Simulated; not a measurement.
# BSiNH (doublet): PBE, r2SCAN, PBE0, B3LYP, wB97M-V, B2PLYP, RPA-PBE over vertical spin and charge gaps, cc-pVTZ

Aim: run BSiNH (doublet) with these functionals over vertical spin and charge gaps, and hold them against the top wave-function level at the same points.

Computed with an electronic-structure code, Gaussian basis. Level: cc-pVTZ, all electrons in the functionals, frozen cores in the correlation of double hybrids and RPA.

The runs, in order: PBE, r2SCAN, PBE0, B3LYP, wB97M-V, B2PLYP, RPA-PBE, at charge 0, doublet; charge 0, quartet; charge 1, singlet; charge 1, triplet.

5 further runs of the same task are left out: 5 set aside as unsound or not needed. Runs told in other sessions of the task aren't counted.

### 1 The system

The geometry is a PBE0/def2-TZVP stationary point (not a proven minimum).

4 atoms, charge 0, spin multiplicity 2.

Atoms are counted from 1 here; the program's logs count them from 0.

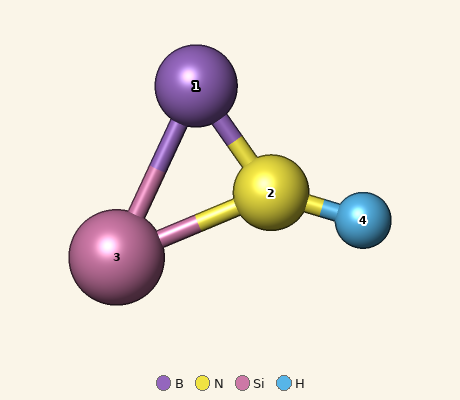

The structure; boron purple, nitrogen yellow, silicon pink, hydrogen blue; atoms are numbered from 1 in the order of the file.

No dispersion term is added; wB97M-V holds VV10 nonlocal correlation. B3LYP takes the VWN-RPA correlation.

The geometry shown and the zero of energy belong to the point charge 0, doublet. The yardstick, UCCSDT(Q), and other wave-function levels (R restricted, U unrestricted, valence and pair active spaces) come from earlier runs.

### 2 PBE, charge 0, doublet

in.yaml reads:

```yaml
crystal:
  periodic: [false, false, false]
  atoms:
    - {symbol: B, position_ang: [0.000000, -0.897712, 0.910090]}
    - {symbol: N, position_ang: [0.000000, 0.476424, 0.875935]}
    - {symbol: Si, position_ang: [0.000000, 0.061811, -0.840355]}
    - {symbol: H, position_ang: [0.000000, 1.285841, 1.482090]}
basis:
  gaussian: {orbitals: cc-pVTZ}
magnetization: {spin_polarized: true, initial_magnetization: 1}
hamiltonian: {xc: {name: PBE}}
output: {orbitals: {seedname: orbitals}}
```

Started as:

```
$ dft run in.yaml --threads 2 --pin off --events-out ev --progress --plain --max-ram 24576MiB --backend cuda --devices 0, --max-vram 18GiB
```

The program printed (excerpt; [...] marks lines left out):

```text
Functional definition: PBE
  name "PBE"
  cite "Perdew, Burke & Ernzerhof, Phys. Rev. Lett. 77, 3865 (1996) doi:10.1103/PhysRevLett.77.3865"
  parent pbe
[...]
722 factors; their error is unknown
[...]
mean field -10051.65292876 eV, -369.3914318767 hartree, gradient 5.5e-5 eV, S^2 0.756509; 4 other end points of the search recorded, 0 dependent functions left out
reference -10051.65295780 eV, -369.3914329440 hartree; 14, 13 occupied and 94, 95 virtual orbitals, 722 factors
Total energy: -10051.65295780 eV, -369.3914329440 hartree
```

Run time: 10 s. Hardware: 1 × H100 (card shared with other runs) with 2 threads of AMD EPYC 7R13, shared host; peak host memory 0.77 GiB.

From the report: ⟨S²⟩ of the determinant 0.757 (pure doublet: 0.75).

### 3 PBE, charge 0, quartet

Edit in.yaml of step 2 so:

```diff
@@ -9,3 +9,3 @@
   gaussian: {orbitals: cc-pVTZ}
-magnetization: {spin_polarized: true, initial_magnetization: 1}
+magnetization: {spin_polarized: true, initial_magnetization: 3}
 hamiltonian: {xc: {name: PBE}}
```

Same command.

The program printed (excerpt; [...] marks lines left out):

```text
Functional definition: PBE
  name "PBE"
  cite "Perdew, Burke & Ernzerhof, Phys. Rev. Lett. 77, 3865 (1996) doi:10.1103/PhysRevLett.77.3865"
  parent pbe
[...]
722 factors; their error is unknown
[...]
mean field -10049.55962102 eV, -369.3145042362 hartree, gradient 4.7e-5 eV, S^2 3.755708; 1 other end points of the search recorded, 0 dependent functions left out
reference -10049.55965293 eV, -369.3145054089 hartree; 15, 12 occupied and 93, 96 virtual orbitals, 722 factors
Total energy: -10049.55965293 eV, -369.3145054089 hartree
```

It took 6.5 s on 1 × H100 (card shared with other runs) with 2 threads of AMD EPYC 7R13, shared host; peak host memory 0.77 GiB.

From the report: ⟨S²⟩ of the determinant 3.756 (pure quartet: 3.75).

From charge 0, doublet: +202.0 kJ/mol.

### 4 PBE, charge 1, singlet

Edit in.yaml of step 3 so:

```diff
@@ -9,3 +9,4 @@
   gaussian: {orbitals: cc-pVTZ}
-magnetization: {spin_polarized: true, initial_magnetization: 3}
+total_charge: 1
+magnetization: {spin_polarized: true, initial_magnetization: 0}
 hamiltonian: {xc: {name: PBE}}
```

Started as:

```
$ dft run in.yaml --threads 1 --pin off --events-out ev --progress --plain --max-ram 4096MiB --backend cpu
```

The program printed (excerpt; [...] marks lines left out):

```text
Functional definition: PBE
  name "PBE"
  cite "Perdew, Burke & Ernzerhof, Phys. Rev. Lett. 77, 3865 (1996) doi:10.1103/PhysRevLett.77.3865"
  parent pbe
[...]
722 factors; their error is unknown
[...]
mean field -10043.79001760 eV, -369.1024752215 hartree, gradient 1.4e-5 eV, S^2 0.179856; 4 other end points of the search recorded, 0 dependent functions left out
reference -10043.79004947 eV, -369.1024763925 hartree; 13, 13 occupied and 95, 95 virtual orbitals, 722 factors
Total energy: -10043.79004947 eV, -369.1024763925 hartree
```

It took 6 s on 1 thread of AMD EPYC 7R13, shared host.

From the report: ⟨S²⟩ of the determinant 0.180 (pure singlet: 0.00).

From charge 0, doublet: +758.7 kJ/mol.

### 5 PBE, charge 1, triplet

Edit in.yaml of step 4 so:

```diff
@@ -10,3 +10,3 @@
 total_charge: 1
-magnetization: {spin_polarized: true, initial_magnetization: 0}
+magnetization: {spin_polarized: true, initial_magnetization: 2}
 hamiltonian: {xc: {name: PBE}}
```

Started as:

```
$ dft run in.yaml --threads 2 --pin off --events-out ev --progress --plain --max-ram 24576MiB --backend cuda --devices 0, --max-vram 18GiB
```

The program printed (excerpt; [...] marks lines left out):

```text
Functional definition: PBE
  name "PBE"
  cite "Perdew, Burke & Ernzerhof, Phys. Rev. Lett. 77, 3865 (1996) doi:10.1103/PhysRevLett.77.3865"
  parent pbe
[...]
722 factors; their error is unknown
[...]
mean field -10043.03577583 eV, -369.0747573475 hartree, gradient 1.8e-5 eV, S^2 2.010886; 3 other end points of the search recorded, 0 dependent functions left out
reference -10043.03580953 eV, -369.0747585860 hartree; 14, 12 occupied and 94, 96 virtual orbitals, 722 factors
Total energy: -10043.03580953 eV, -369.0747585860 hartree
```

Wall time 5.5 s (1 × H100 (card shared with other runs) with 2 threads of AMD EPYC 7R13, shared host); peak host memory 0.77 GiB.

From the report: ⟨S²⟩ of the determinant 2.011 (pure triplet: 2.00).

From charge 0, doublet: +831.4 kJ/mol.

### 6 r2SCAN, charge 0, doublet

Edit in.yaml of step 5 so:

```diff
@@ -9,5 +9,3 @@
   gaussian: {orbitals: cc-pVTZ}
-total_charge: 1
-magnetization: {spin_polarized: true, initial_magnetization: 2}
-hamiltonian: {xc: {name: PBE}}
-output: {orbitals: {seedname: orbitals}}
+magnetization: {spin_polarized: true, initial_magnetization: 1}
+hamiltonian: {xc: {name: r2SCAN}}
```

Launched as before.

The program printed (excerpt; [...] marks lines left out):

```text
Functional definition: r2SCAN
  name "r2SCAN"
  cite "Furness, Kaplan, Ning, Perdew & Sun, J. Phys. Chem. Lett. 11, 8208 (2020) doi:10.1021/acs.jpclett.0c02405"
  cite "Furness, Kaplan, Ning, Perdew & Sun, J. Phys. Chem. Lett. 11, 9248 (2020) doi:10.1021/acs.jpclett.0c03077"
  parent r2scan
[...]
722 factors; their error is unknown
[...]
mean field -10056.46345782 eV, -369.5682155591 hartree, gradient 2.5e-5 eV, S^2 0.761913; 1 other end points of the search recorded, 0 dependent functions left out
reference -10056.46346888 eV, -369.5682159655 hartree; 14, 13 occupied and 94, 95 virtual orbitals, 722 factors
Total energy: -10056.46346888 eV, -369.5682159655 hartree
```

Wall time 5.5 s (1 × H100 (card shared with other runs) with 2 threads of AMD EPYC 7R13, shared host); peak host memory 0.79 GiB.

From the report: ⟨S²⟩ of the determinant 0.762 (pure doublet: 0.75).

### 7 r2SCAN, charge 0, quartet

Edit in.yaml of step 6 so:

```diff
@@ -9,3 +9,4 @@
   gaussian: {orbitals: cc-pVTZ}
-magnetization: {spin_polarized: true, initial_magnetization: 1}
+magnetization: {spin_polarized: true, initial_magnetization: 3}
 hamiltonian: {xc: {name: r2SCAN}}
+output: {forces: true}
```

Same command.

The program printed:

```text
Functional definition: r2SCAN
  name "r2SCAN"
  cite "Furness, Kaplan, Ning, Perdew & Sun, J. Phys. Chem. Lett. 11, 8208 (2020) doi:10.1021/acs.jpclett.0c02405"
  cite "Furness, Kaplan, Ning, Perdew & Sun, J. Phys. Chem. Lett. 11, 9248 (2020) doi:10.1021/acs.jpclett.0c03077"
  parent r2scan
  parameter k0 = 0.174
  parameter k1 = 0.065
  parameter a1 = 4.9479
  exchange = r2scan_x(k0 = k0, k1 = k1, a1 = a1)
  correlation = r2scan_c
722 factors; their error is unknown
mean field evaluation 1: about -10042.6724 eV, gradient 5.1e1 eV
mean field evaluation 2: about -9963.3362 eV, gradient 1.1e2 eV
mean field evaluation 4: about -10053.6947 eV, gradient 1.1e1 eV
mean field evaluation 8: about -10054.5382 eV, gradient 1.1e-1 eV
mean field evaluation 16: about -10054.5134 eV, gradient 3.8e-3 eV
mean field evaluation 32: about -10051.0495 eV, gradient 1.4e1 eV
mean field -10054.51336097 eV, -369.4965508217 hartree, gradient 6.6e-5 eV, S^2 3.762827; 3 other end points of the search recorded, 0 dependent functions left out
the calculation of the forces begins
reference -10054.51337231 eV, -369.4965512383 hartree; 15, 12 occupied and 93, 96 virtual orbitals, 722 factors
Total energy: -10054.51337231 eV, -369.4965512383 hartree
Atom 0 at     0.000000    -0.897712     0.910090 Å, force    -0.000000     0.233953     0.291161 eV/Å
Atom 1 at     0.000000     0.476424     0.875935 Å, force     0.000000     0.451000     0.749422 eV/Å
Atom 2 at     0.000000     0.061811    -0.840355 Å, force     0.000000    -0.348084    -1.342752 eV/Å
Atom 3 at     0.000000     1.285841     1.482090 Å, force    -0.000000    -0.336869     0.302169 eV/Å
Dipole moment:     0.000000     0.321251     0.273439 e Å
```

Run time: 6.5 s. Hardware: 1 × H100 (card shared with other runs) with 2 threads of AMD EPYC 7R13, shared host; peak host memory 0.79 GiB.

From the report: ⟨S²⟩ of the determinant 3.763 (pure quartet: 3.75).

From charge 0, doublet: +188.2 kJ/mol.

### 8 r2SCAN, charge 1, singlet

Edit in.yaml of step 7 so:

```diff
@@ -9,3 +9,4 @@
   gaussian: {orbitals: cc-pVTZ}
-magnetization: {spin_polarized: true, initial_magnetization: 3}
+total_charge: 1
+magnetization: {spin_polarized: true, initial_magnetization: 0}
 hamiltonian: {xc: {name: r2SCAN}}
```

Started as:

```
$ dft run in.yaml --threads 1 --pin off --events-out ev --progress --plain --max-ram 4096MiB --backend cpu
```

The program printed:

```text
Functional definition: r2SCAN
  name "r2SCAN"
  cite "Furness, Kaplan, Ning, Perdew & Sun, J. Phys. Chem. Lett. 11, 8208 (2020) doi:10.1021/acs.jpclett.0c02405"
  cite "Furness, Kaplan, Ning, Perdew & Sun, J. Phys. Chem. Lett. 11, 9248 (2020) doi:10.1021/acs.jpclett.0c03077"
  parent r2scan
  parameter k0 = 0.174
  parameter k1 = 0.065
  parameter a1 = 4.9479
  exchange = r2scan_x(k0 = k0, k1 = k1, a1 = a1)
  correlation = r2scan_c
722 factors; their error is unknown
mean field evaluation 1: about -10027.3483 eV, gradient 7.4e1 eV
mean field evaluation 2: about -9931.9355 eV, gradient 1.2e2 eV
mean field evaluation 4: about -10040.3127 eV, gradient 3.1e1 eV
mean field evaluation 8: about -10048.4396 eV, gradient 3.7e-1 eV
mean field evaluation 16: about -10048.4141 eV, gradient 1.1e-4 eV
mean field evaluation 32: about -10044.3783 eV, gradient 9.1e0 eV
mean field -10048.51631302 eV, -369.2761633744 hartree, gradient 2.1e-5 eV, S^2 0.452846; 1 other end points of the search recorded, 0 dependent functions left out
the calculation of the forces begins
reference -10048.51632483 eV, -369.2761638086 hartree; 13, 13 occupied and 95, 95 virtual orbitals, 722 factors
Total energy: -10048.51632483 eV, -369.2761638086 hartree
Atom 0 at     0.000000    -0.897712     0.910090 Å, force    -0.000000     1.506190     0.433426 eV/Å
Atom 1 at     0.000000     0.476424     0.875935 Å, force    -0.000000    -2.006260     0.998004 eV/Å
Atom 2 at     0.000000     0.061811    -0.840355 Å, force    -0.000000     0.095648    -1.541330 eV/Å
Atom 3 at     0.000000     1.285841     1.482090 Å, force     0.000000     0.404422     0.109900 eV/Å
Dipole moment:     0.000000     0.160879     0.254655 e Å
```

Run time: 8.5 s. Hardware: 1 thread of AMD EPYC 7R13, shared host; peak memory 0.25 GiB.

From the report: ⟨S²⟩ of the determinant 0.453 (pure singlet: 0.00).

From charge 0, doublet: +766.8 kJ/mol.

### 9 r2SCAN, charge 1, triplet

Edit in.yaml of step 8 so:

```diff
@@ -10,3 +10,3 @@
 total_charge: 1
-magnetization: {spin_polarized: true, initial_magnetization: 0}
+magnetization: {spin_polarized: true, initial_magnetization: 2}
 hamiltonian: {xc: {name: r2SCAN}}
```

Started as:

```
$ dft run in.yaml --threads 2 --pin off --events-out ev --progress --plain --max-ram 24576MiB --backend cuda --devices 0, --max-vram 18GiB
```

The program printed:

```text
Functional definition: r2SCAN
  name "r2SCAN"
  cite "Furness, Kaplan, Ning, Perdew & Sun, J. Phys. Chem. Lett. 11, 8208 (2020) doi:10.1021/acs.jpclett.0c02405"
  cite "Furness, Kaplan, Ning, Perdew & Sun, J. Phys. Chem. Lett. 11, 9248 (2020) doi:10.1021/acs.jpclett.0c03077"
  parent r2scan
  parameter k0 = 0.174
  parameter k1 = 0.065
  parameter a1 = 4.9479
  exchange = r2scan_x(k0 = k0, k1 = k1, a1 = a1)
  correlation = r2scan_c
722 factors; their error is unknown
mean field evaluation 1: about -10023.9669 eV, gradient 7.5e1 eV
mean field evaluation 2: about -9901.5277 eV, gradient 1.3e2 eV
mean field evaluation 4: about -10034.7898 eV, gradient 3.4e1 eV
mean field evaluation 8: about -10047.9534 eV, gradient 4.7e-1 eV
mean field evaluation 16: about -10047.9315 eV, gradient 3.0e-3 eV
mean field -10047.93152470 eV, -369.2546728001 hartree, gradient 7.2e-6 eV, S^2 2.019713; 0 other end points of the search recorded, 0 dependent functions left out
the calculation of the forces begins
reference -10047.93153704 eV, -369.2546732535 hartree; 14, 12 occupied and 94, 96 virtual orbitals, 722 factors
Total energy: -10047.93153704 eV, -369.2546732535 hartree
Atom 0 at     0.000000    -0.897712     0.910090 Å, force     0.000000    -0.494939     1.553278 eV/Å
Atom 1 at     0.000000     0.476424     0.875935 Å, force    -0.000000    -0.416238    -2.013296 eV/Å
Atom 2 at     0.000000     0.061811    -0.840355 Å, force     0.000000     0.926794    -0.118502 eV/Å
Atom 3 at     0.000000     1.285841     1.482090 Å, force    -0.000000    -0.015617     0.578520 eV/Å
Dipole moment:     0.000000     0.160227    -0.033333 e Å
```

Wall time 5.5 s (1 × H100 (card shared with other runs) with 2 threads of AMD EPYC 7R13, shared host); peak host memory 0.79 GiB.

From the report: ⟨S²⟩ of the determinant 2.020 (pure triplet: 2.00).

From charge 0, doublet: +823.2 kJ/mol.

### 10 PBE0, charge 0, doublet

Edit in.yaml of step 9 so:

```diff
@@ -9,5 +9,4 @@
   gaussian: {orbitals: cc-pVTZ}
-total_charge: 1
-magnetization: {spin_polarized: true, initial_magnetization: 2}
-hamiltonian: {xc: {name: r2SCAN}}
-output: {forces: true}
+magnetization: {spin_polarized: true, initial_magnetization: 1}
+hamiltonian: {xc: {name: PBE0}}
+output: {orbitals: {seedname: orbitals}}
```

The command is unchanged.

The program printed (excerpt; [...] marks lines left out):

```text
Functional definition: PBE0
  name "PBE0"
  cite "Adamo & Barone, J. Chem. Phys. 110, 6158 (1999) doi:10.1063/1.478522"
  cite "Perdew, Burke & Ernzerhof, Phys. Rev. Lett. 77, 3865 (1996) doi:10.1103/PhysRevLett.77.3865"
  parent pbe
[...]
734 factors; their error is unknown
[...]
mean field -10052.43975221 eV, -369.4203471053 hartree, gradient 3.2e-5 eV, S^2 0.761029; 1 other end points of the search recorded, 0 dependent functions left out
reference -10052.43977443 eV, -369.4203479220 hartree; 14, 13 occupied and 94, 95 virtual orbitals, 734 factors
Total energy: -10052.43977443 eV, -369.4203479220 hartree
```

Run time: 6.5 s. Hardware: 1 × H100 (card shared with other runs) with 2 threads of AMD EPYC 7R13, shared host; peak host memory 0.79 GiB.

From the report: ⟨S²⟩ of the determinant 0.761 (pure doublet: 0.75).

### 11 PBE0, charge 0, quartet

Edit in.yaml of step 10 so:

```diff
@@ -9,4 +9,4 @@
   gaussian: {orbitals: cc-pVTZ}
-magnetization: {spin_polarized: true, initial_magnetization: 1}
+magnetization: {spin_polarized: true, initial_magnetization: 3}
 hamiltonian: {xc: {name: PBE0}}
-output: {orbitals: {seedname: orbitals}}
+output: {forces: true, orbitals: {seedname: orbitals}}
```

The command is unchanged.

The program printed (excerpt; [...] marks lines left out):

```text
Functional definition: PBE0
  name "PBE0"
  cite "Adamo & Barone, J. Chem. Phys. 110, 6158 (1999) doi:10.1063/1.478522"
  cite "Perdew, Burke & Ernzerhof, Phys. Rev. Lett. 77, 3865 (1996) doi:10.1103/PhysRevLett.77.3865"
  parent pbe
[...]
734 factors; their error is unknown
[...]
mean field -10050.34302592 eV, -369.3432938353 hartree, gradient 3.8e-5 eV, S^2 3.759088; 2 other end points of the search recorded, 0 dependent functions left out
[...]
Total energy: -10050.34305024 eV, -369.3432947292 hartree
Atom 0 at     0.000000    -0.897712     0.910090 Å, force     0.000000     0.466205     0.332753 eV/Å
Atom 1 at     0.000000     0.476424     0.875935 Å, force    -0.000000     0.240800     0.739298 eV/Å
Atom 2 at     0.000000     0.061811    -0.840355 Å, force    -0.000000    -0.312795    -1.338859 eV/Å
Atom 3 at     0.000000     1.285841     1.482090 Å, force     0.000000    -0.394209     0.266808 eV/Å
Dipole moment:     0.000000     0.310827     0.263450 e Å
```

Wall time 2.9 s (1 × H100 (card shared with other runs) with 2 threads of AMD EPYC 7R13, shared host); peak host memory 0.79 GiB.

From the report: ⟨S²⟩ of the determinant 3.759 (pure quartet: 3.75).

From charge 0, doublet: +202.3 kJ/mol.

### 12 PBE0, charge 1, singlet

Edit in.yaml of step 11 so:

```diff
@@ -9,3 +9,4 @@
   gaussian: {orbitals: cc-pVTZ}
-magnetization: {spin_polarized: true, initial_magnetization: 3}
+total_charge: 1
+magnetization: {spin_polarized: true, initial_magnetization: 0}
 hamiltonian: {xc: {name: PBE0}}
```

Started as:

```
$ dft run in.yaml --threads 1 --pin off --events-out ev --progress --plain --max-ram 4096MiB --backend cpu
```

The program printed (excerpt; [...] marks lines left out):

```text
Functional definition: PBE0
  name "PBE0"
  cite "Adamo & Barone, J. Chem. Phys. 110, 6158 (1999) doi:10.1063/1.478522"
  cite "Perdew, Burke & Ernzerhof, Phys. Rev. Lett. 77, 3865 (1996) doi:10.1103/PhysRevLett.77.3865"
  parent pbe
[...]
734 factors; their error is unknown
[...]
mean field -10044.53415647 eV, -369.1298218203 hartree, gradient 1.9e-5 eV, S^2 0.320511; 3 other end points of the search recorded, 0 dependent functions left out
[...]
Total energy: -10044.53418037 eV, -369.1298226989 hartree
Atom 0 at     0.000000    -0.897712     0.910090 Å, force    -0.000000     1.898757     0.314915 eV/Å
Atom 1 at     0.000000     0.476424     0.875935 Å, force    -0.000000    -2.318613     1.251451 eV/Å
Atom 2 at     0.000000     0.061811    -0.840355 Å, force     0.000000     0.022362    -1.607800 eV/Å
Atom 3 at     0.000000     1.285841     1.482090 Å, force     0.000000     0.397494     0.041433 eV/Å
Dipole moment:     0.000000     0.157571     0.267918 e Å
```

It took 6 s on 1 thread of AMD EPYC 7R13, shared host.

From the report: ⟨S²⟩ of the determinant 0.321 (pure singlet: 0.00).

From charge 0, doublet: +762.8 kJ/mol.

The fields below are evaluated on a grid from the run's orbitals.

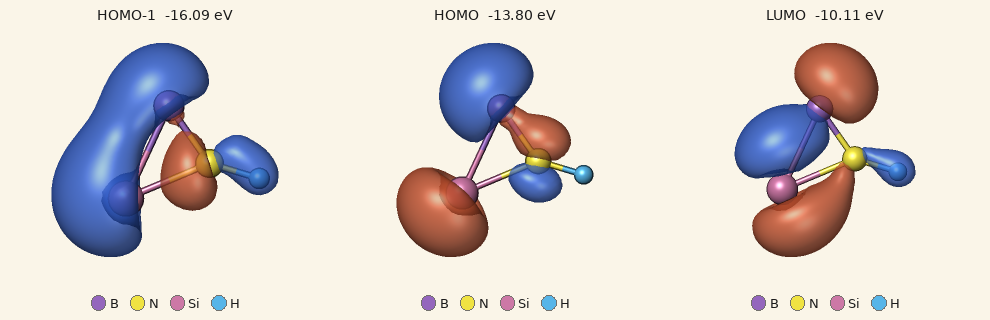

PBE0/cc-pVTZ orbitals (alpha spin) near the gap, drawn at the value that encloses 70 % of each; the two colours are the two signs.

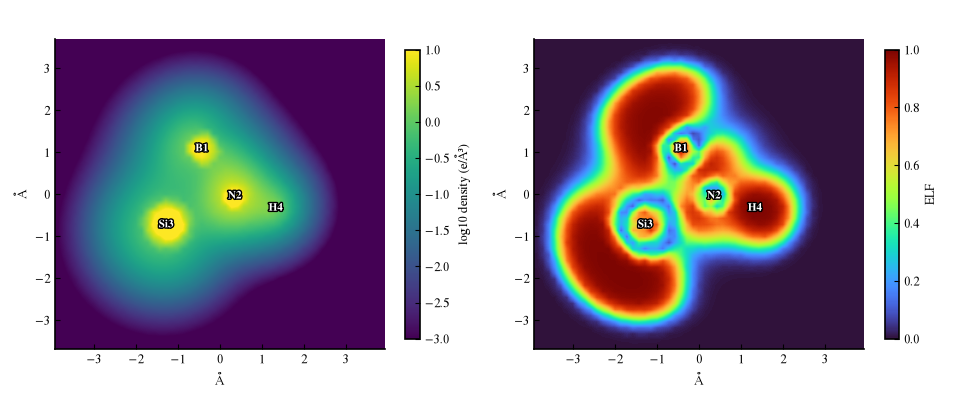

Density (left) and ELF (right) in a plane through or near 4 of the atoms.

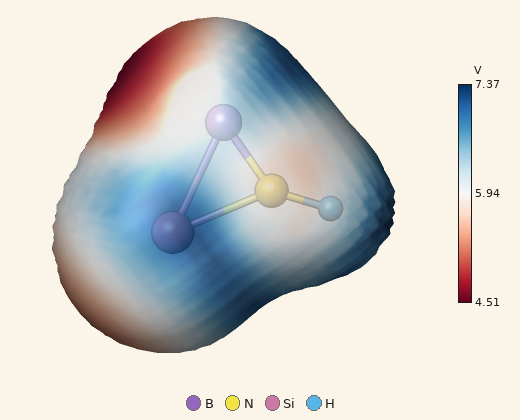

Electrostatic potential on the surface of density 0.002 e/bohr³; red is low, blue high. It runs from 4.51 V near B1 to 7.37 V near H4.

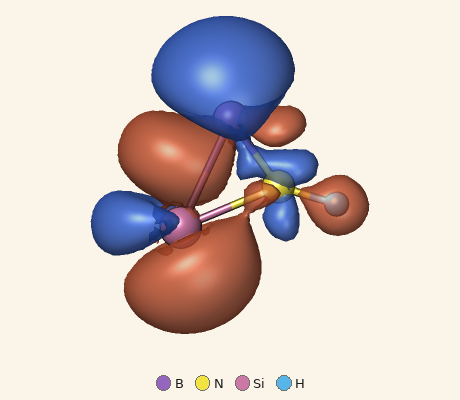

Spin density at ±0.01 e/Å³ (alpha excess blue, beta excess red).

### 13 PBE0, charge 1, triplet

Edit in.yaml of step 12 so:

```diff
@@ -10,3 +10,3 @@
 total_charge: 1
-magnetization: {spin_polarized: true, initial_magnetization: 0}
+magnetization: {spin_polarized: true, initial_magnetization: 2}
 hamiltonian: {xc: {name: PBE0}}
```

Started as:

```
$ dft run in.yaml --threads 2 --pin off --events-out ev --progress --plain --max-ram 24576MiB --backend cuda --devices 0, --max-vram 18GiB
```

The program printed (excerpt; [...] marks lines left out):

```text
Functional definition: PBE0
  name "PBE0"
  cite "Adamo & Barone, J. Chem. Phys. 110, 6158 (1999) doi:10.1063/1.478522"
  cite "Perdew, Burke & Ernzerhof, Phys. Rev. Lett. 77, 3865 (1996) doi:10.1103/PhysRevLett.77.3865"
  parent pbe
[...]
734 factors; their error is unknown
[...]
mean field -10043.81293221 eV, -369.1033173179 hartree, gradient 2.3e-5 eV, S^2 2.016138; 0 other end points of the search recorded, 0 dependent functions left out
[...]
Total energy: -10043.81295746 eV, -369.1033182458 hartree
Atom 0 at     0.000000    -0.897712     0.910090 Å, force     0.000000    -0.288238     1.526246 eV/Å
Atom 1 at     0.000000     0.476424     0.875935 Å, force    -0.000000    -0.580391    -2.058140 eV/Å
Atom 2 at     0.000000     0.061811    -0.840355 Å, force     0.000000     0.928337    -0.022397 eV/Å
Atom 3 at     0.000000     1.285841     1.482090 Å, force     0.000000    -0.059707     0.554291 eV/Å
Dipole moment:     0.000000     0.158720    -0.056037 e Å
```

It took 4.5 s on 1 × H100 (card shared with other runs) with 2 threads of AMD EPYC 7R13, shared host; peak host memory 0.8 GiB.

From the report: ⟨S²⟩ of the determinant 2.016 (pure triplet: 2.00).

From charge 0, doublet: +832.4 kJ/mol.

(Continued in part 2 of 3.)
